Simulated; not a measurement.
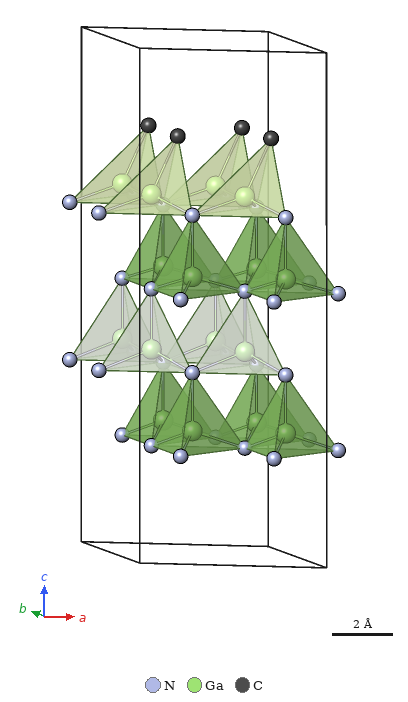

Fig. 1: The structure as given in the input (polyhedral view of the 2 × 2 repeat of the cell, with the vacuum cut short, seen slightly off an axis; polyhedra are completed across the faces of the cell). An atom can appear more than once, as a periodic image.

## Run report: Ga4CN4, geometry relaxation (part 1 of 4)

Ga4CN4 (slab, 9 atoms in the cell), computed with DFT PBE, scalar-relativistic, plane waves, PAW, PAW set soft_1, spin-polarised.

The structure derives from an entry of the Crystallography Open Database. The input holds or restrains some coordinates. Forces given for the steps count only the free coordinates. Figures and captions count atoms from 1; the log counts them from 0 in places.

### Input file
```yaml
crystal:
  lattice:
    - [3.2186527232, 0.0, 0.0]
    - [-1.6093263616, 2.7874350242, 0.0]
    - [0.0, 0.0, 24.0281857663]
  atoms:
    - { symbol: "N", position: [0.3333333333, 0.6666666667, 0.1664711618] }
    - { symbol: Ga, position: [0.6666666667, 0.3333333333, 0.1933710318] }
    - { symbol: "N", position: [0.6666666667, 0.3333333333, 0.2755823557] }
    - { symbol: Ga, position: [0.3333333333, 0.6666666667, 0.3024822256] }
    - { symbol: "N", position: [0.3333333333, 0.6666666667, 0.3877397553] }
    - { symbol: Ga, position: [0.6666666667, 0.3333333333, 0.4109598634] }
    - { symbol: "N", position: [0.6666666667, 0.3333333333, 0.4977427181] }
    - { symbol: Ga, position: [0.3333333333, 0.6666666667, 0.5213954099] }
    - { symbol: C, position: [0.6666666667, 0.8333333333, 0.6019431177], spin: 2.0 }
basis:
  ecutwfc: 420
kpoints:
  mp_grid: { grid: [9, 9, 1] }
hamiltonian:
  xc: pbe
  pseudopotentials: { kind: paw, paw: { folder: soft_1 } }
scf:
  occupations: { method: gaussian, width: 0.05 }
output:
  forces: true
  eigenvalues: true
  populations: true
magnetization:
  spin_polarized: true
relax:
  adjacent_minimum: "off"
  f_tol: 0.025
  max_steps: 16
  constraints: [{ sites: [0, 1, 2, 3, 4, 5, 6, 7] }, { sites: [8], fix: xy }]
efield:
  axis: 3
  dipole_correction: true
  ramp_width: 0.04
```

Run on 2 threads of Arm Neoverse V1, 24 GiB of memory available, shared host.

Launched with:
```bash
dft run input.yaml --threads 2 --pin off --max-ram 6144MiB --backend cpu --events-out ev --progress --plain --runs-dir out
```

### Output
```
Engine: dft, aarch64-unknown-linux-gnu
Pseudopotentials: kind: paw
Pseudopotential: N, paw, valence charge 5, recommended cutoff 420 eV (normal), [file]
Pseudopotential: Ga, paw, valence charge 13, recommended cutoff 420 eV (normal), [file]
Pseudopotential: C, paw, valence charge 4, recommended cutoff 420 eV (normal), [file]
Functional definition: PBE
  parameter kappa = 0.804
  parameter beta = 0.06672455060314922
  exchange = pbe_x(kappa = kappa, mu = beta*pi^2/3)
  correlation = pbe_c(beta = beta)
Crystal: 9 atoms, lattice volume = 215.576 Å³
Basis set: ecut = 420 eV, 4317 PW (Γ), exchange–correlation on 48×48×324 points (8 copies of the dense FFT grid, shifted against one another)
Bands: 48, of which v1, the nominal top of the filled ones, is band 38 counted from 1 (37 counted from 0)
Symmetry: 2 space group operations
k-points: 25 of 81 (time reversal used)
Non-local potential: N, projectors of the file, l = 0: 2, l = 1: 2, l = 2: 1
Non-local potential: Ga, projectors of the file, l = 0: 2, l = 1: 2, l = 2: 3, l = 3: 1
Non-local potential: C, projectors of the file, l = 0: 2, l = 1: 2, l = 2: 1
PAW form: soft (Blöchl's): semilocal exchange-correlation on the pseudo side does not see the compensation charge
PAW one-centre angular grid: N, 110 points (default); XC on 64 Gauss nodes
PAW one-centre angular grid: Ga, 590 points (default); XC on 64 Gauss nodes
PAW one-centre angular grid: C, 110 points (default); XC on 64 Gauss nodes
Initial density: superposition of atomic densities (neutral atoms: chi_scale 0, normalization atom)
Starting moments: Σ|m| = 2 μB on 1 of 9 sites
Initial wavefunctions: pseudopotential atomic-orbital guess
Functional: x = pbe(κ = 0.804, μ = 0.2195149727645171), c = pbe(β = 0.06672455060314922)
```
